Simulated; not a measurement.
**CH₇ClOSi: single-point calculation**

The run: single-point calculation of CH₇ClOSi. Method and program: RKS PBE0-D4/def2-TZVPP.

The geometry is the product side of a reaction. The reaction was set up to form Si1–O7 and H2–H6 and to break Si1–H2 and H6–O7 (atoms counted from 1 in the order of the input); sticks are drawn by distance alone. The geometry comes from this level: PBE0-D4/def2-TZVP.

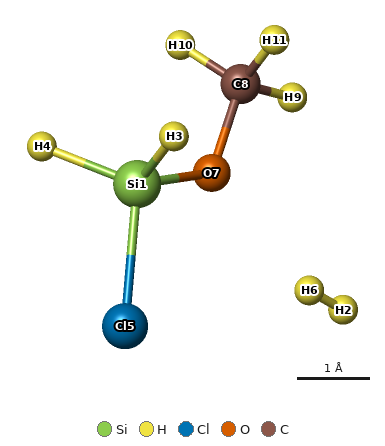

**Figure 1.** The structure as given in the input (ball-and-stick view, seen at a tilt; atoms are numbered from 1 in the order of the input). Bond lengths as drawn: Cl–Si 2.04 Å, C–H 1.09 to 1.10 Å, C–O 1.41 Å, H–H 0.75 Å, H–Si 1.48 Å and O–Si 1.63 Å.

Summary

```tsv
quantity	value
outcome	converged
total energy	−23590.9498 eV
mean-field energy	−23590.7811 eV
dispersion energy	−0.1687 eV
SCF solution under orbital rotations	stable
HOMO	−8.51 eV
LUMO	0.26 eV
hardware	4 threads of Arm Neoverse V1, 23 GiB of memory available, shared host
wall time	2.6 s (CPU time 9.7 s)
peak memory	0.58 GiB
```

Input file
```yaml
crystal:
  periodic: [false, false, false]
  atoms:
    - {symbol: Si, position_ang: [-1.399279, -0.532854, -0.618885]}
    - {symbol: H, position_ang: [2.917343, 1.006188, -1.315916]}
    - {symbol: H, position_ang: [-1.650327, -1.905480, -0.116232]}
    - {symbol: H, position_ang: [-2.511609, 0.372009, -0.240834]}
    - {symbol: Cl, position_ang: [-1.278892, -0.596521, -2.652860]}
    - {symbol: H, position_ang: [2.216642, 0.764937, -1.217686]}
    - {symbol: O, position_ang: [0.032545, 0.034153, -0.080718]}
    - {symbol: C, position_ang: [0.345030, 0.181085, 1.288239]}
    - {symbol: H, position_ang: [1.371464, 0.542082, 1.360989]}
    - {symbol: H, position_ang: [-0.315561, 0.907848, 1.773040]}
    - {symbol: H, position_ang: [0.272644, -0.773447, 1.820763]}
basis:
  gaussian: {orbitals: def2-TZVPP}
hamiltonian: {xc: pbe0, dispersion: d4}
output: {orbitals: {seedname: orbitals}}
```

Command:
```bash
dft run in.yaml --threads 4 --pin off --events-out ev --progress --plain --max-ram 9574MiB
```

Log
```
Functional definition: PBE0
  name "PBE0"
  cite "Adamo & Barone, J. Chem. Phys. 110, 6158 (1999) doi:10.1063/1.478522"
  cite "Perdew, Burke & Ernzerhof, Phys. Rev. Lett. 77, 3865 (1996) doi:10.1103/PhysRevLett.77.3865"
  parent pbe
  parameter a = 0.25
  parameter kappa = 0.804
  parameter beta = 0.06672455060314922
  exchange = (1 - a)*pbe_x(kappa = kappa, mu = beta*pi^2/3) + a*exact_x
  correlation = pbe_c(beta = beta)
1360 factors; their error is unknown
mean field evaluation 1: about -23586.1682 eV, gradient 4.9e1 eV
mean field evaluation 2: about -23580.2207 eV, gradient 7.5e1 eV
mean field evaluation 4: about -23590.7173 eV, gradient 3.3e0 eV
mean field evaluation 8: about -23590.7351 eV, gradient 3.1e-2 eV
mean field evaluation 16: about -23590.7810 eV, gradient 1.8e-5 eV
mean field -23590.78104304 eV, -866.9452129262 hartree, gradient 1.8e-5 eV, S^2 0.000000; 0 other end points of the search recorded, 0 dependent functions left out
reference -23590.78107930 eV, -866.9452142584 hartree; 26, 26 occupied and 218, 218 virtual orbitals, 1360 factors
Total energy: -23590.94975103 eV, -866.9514128302 hartree
```

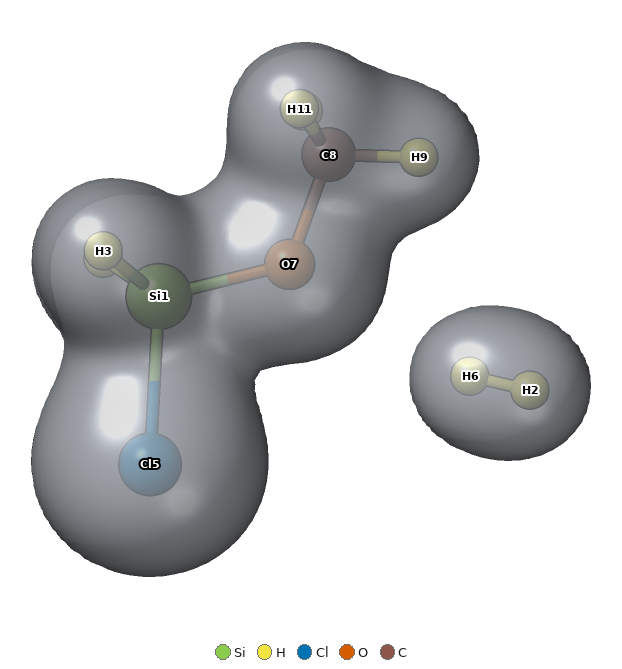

**Figure 2.** Isosurface of the total electron density at 0.1 e/Å³ (grey), seen at a tilt. At this value the surface falls into two separate pieces. It is pinched off along the O···H (2.57 Å) contacts. On the grid the lowest density along these lines, outside the cores, is 0.05 e/Å³ (O···H, 2.57 Å), 1.7 e/Å³ (C–O, 1.41 Å), 1 e/Å³ (Si–O, 1.63 Å) and 0.69 e/Å³ (Si–Cl, 2.04 Å).

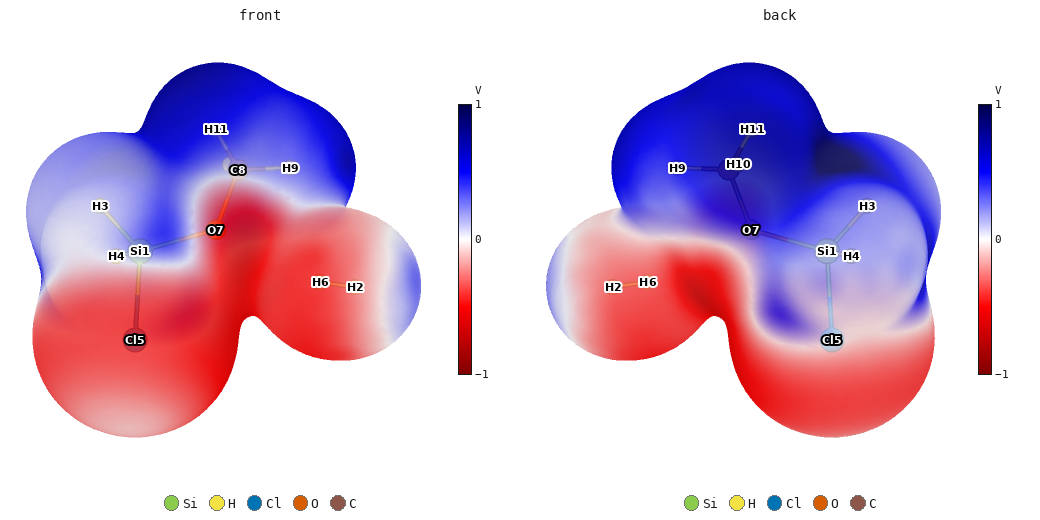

**Figure 3.** The electrostatic potential painted on the density surface at 0.001 e/bohr³, seen at a tilt and from behind; the colour scale runs from red (negative) to blue (positive).

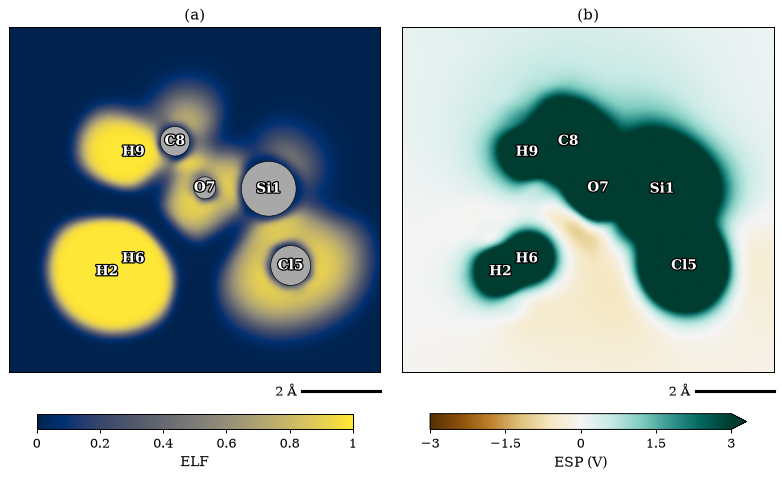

**Figure 4.** (a) ELF; (b) molecular electrostatic potential on the plane of atoms Si1, O7 and C8. Grey discs, where drawn, cover atomic cores. O7···H6 (2.57 Å): the ELF is only about 0 between them (a non-bonded, intermolecular contact). C–O (1.41 Å): the ELF peaks at about 0.90 between the atoms, which marks a polar covalent bond.

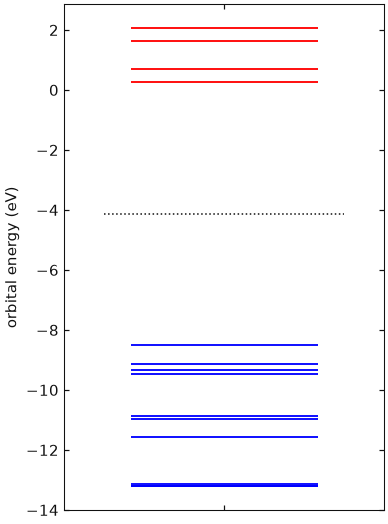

**Figure 5.** Orbital energies near the frontier; the dotted line parts filled from empty levels, and levels within 0.02 eV of each other stand side by side. Highest filled −8.51 eV, lowest empty 0.26 eV, 8.77 eV apart.
